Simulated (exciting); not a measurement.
# CsRe: 7 runs along one coordinate

System: CsRe (F-43m, 2 atoms in the cell).
Method: Kohn-Sham DFT of a periodic cell, PBE, all-electron LAPW+lo, shipped species files, no spin polarisation (exciting sodium).

The 7 runs differ only in the geometry, by an even scaling of the cell at fixed fractional positions. The structure was made by swapping elements on the sites of another compound; it need not be a known phase.

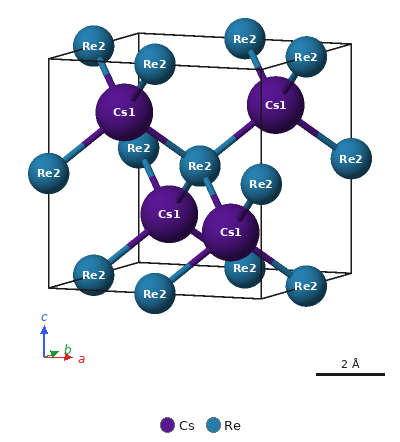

Figure 1. The structure of run 4 (ball-and-stick view of the cell 4 times as large as that of the calculation, set on its symmetry axes, seen slightly off an axis; atoms are numbered from 1 in the order of the input). An atom can appear more than once, as a periodic image.

**Input of run 4**
```
<input>
  <title>CsRe</title>
  <structure speciespath="./" tshift="false">
    <crystal scale="1">
      <basevect>0.000000000000 6.467214232752 6.467214232752</basevect>
      <basevect>6.467214232752 0.000000000000 6.467214232752</basevect>
      <basevect>6.467214232752 6.467214232752 0.000000000000</basevect>
    </crystal>
    <species speciesfile="Cs.xml" rmt="2.3">
      <atom coord="0.250000000000 0.250000000000 0.250000000000"/>
    </species>
    <species speciesfile="Re.xml" rmt="2.3">
      <atom coord="0.500000000000 0.500000000000 0.500000000000"/>
    </species>
  </structure>
  <groundstate do="fromscratch" ngridk="7 7 7" rgkmax="9" gmaxvr="14" lmaxapw="10" lmaxmat="10" lmaxvr="8" xctype="GGA_PBE" stype="Fermi Dirac" swidth="0.00183747" nempty="14" ValenceRelativity="iora*" epsengy="1e-05" epspot="1e-05" maxscl="60" tforce="true" outputlevel="normal"/>
</input>
```

Command:
```bash
OMP_NUM_THREADS=1 exciting_smp
```

Run 2 has the same physical settings and fractional positions; its lattice vectors (Å) are:
```
   0.000000    3.376049    3.376049
   3.376049    0.000000    3.376049
   3.376049    3.376049    0.000000
```

**Results, with one run withheld**

```tsv
run	volume per atom (Å³)	free energy per atom, from the lowest run given (meV)
1	37.678	0.00
2	38.479	?
3	39.281	16.88
4	40.083	26.53
5	40.884	34.00
6	41.686	40.81
7	42.487	48.28
```

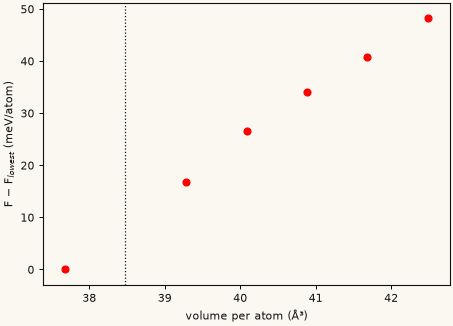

Figure 2. Free energy per atom of the runs given; the dotted line marks run 2.

Estimate the energy of run 2 from the others.

A cubic polynomial in V^(−2/3) (the Birch–Murnaghan form), fitted to the 6 runs given, misses them by at most 0.66 meV per atom. With x = V^(−2/3) − 0.08508 Å⁻², it reads F = 28.054 − 7241.4 x − 86667 x² + 2.3924e+07 x³ (meV per atom). At run 2 it gives 8.65 meV per atom, and the run itself gives 9.67. The fit has no minimum inside this range. The fit misses that run by 1.02 meV per atom.

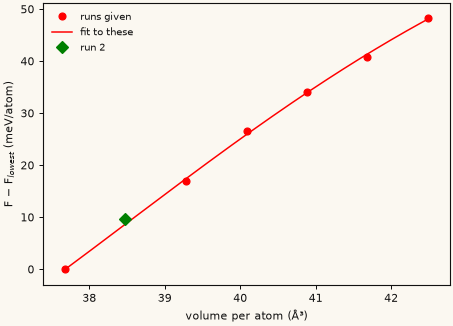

Figure 3. The fit and the withheld run.

**Some lines of the output (run 2)**
```
[...]
 Fermi energy                               :         0.19107235
 DOS at Fermi energy (states/Ha/cell)       :       209.57164108
 Absolute change in total energy   (target) :  0.803369E-04  ( 0.100000E-04)
 Total energy                               :    -24507.99775969
 DOS at Fermi energy (states/Ha/cell)       :       209.57167507
 Absolute change in total energy   (target) :  0.424503E-04  ( 0.100000E-04)
 Total energy                               :    -24507.99775216
 DOS at Fermi energy (states/Ha/cell)       :       209.57167064
 Absolute change in total energy   (target) :  0.753106E-05  ( 0.100000E-04)
 Total energy                               :    -24507.99774790
 DOS at Fermi energy (states/Ha/cell)       :       209.57166788
 Absolute change in total energy   (target) :  0.426258E-05  ( 0.100000E-04)
 Total energy                               :    -24507.99775075
 DOS at Fermi energy (states/Ha/cell)       :       209.57166918
```

Notes: Spin–orbit coupling is left out, which matters for Re.

Wall times with 2 atoms in the input: PBE single point, 3.7 min; PBE equation of state (6 runs), 3.4 to 4.7 min each. They ran on one thread of Intel Xeon Platinum 8375C (Ice Lake). The times give a sense of scale, and aren't a controlled comparison. The hosts were shared with other jobs.
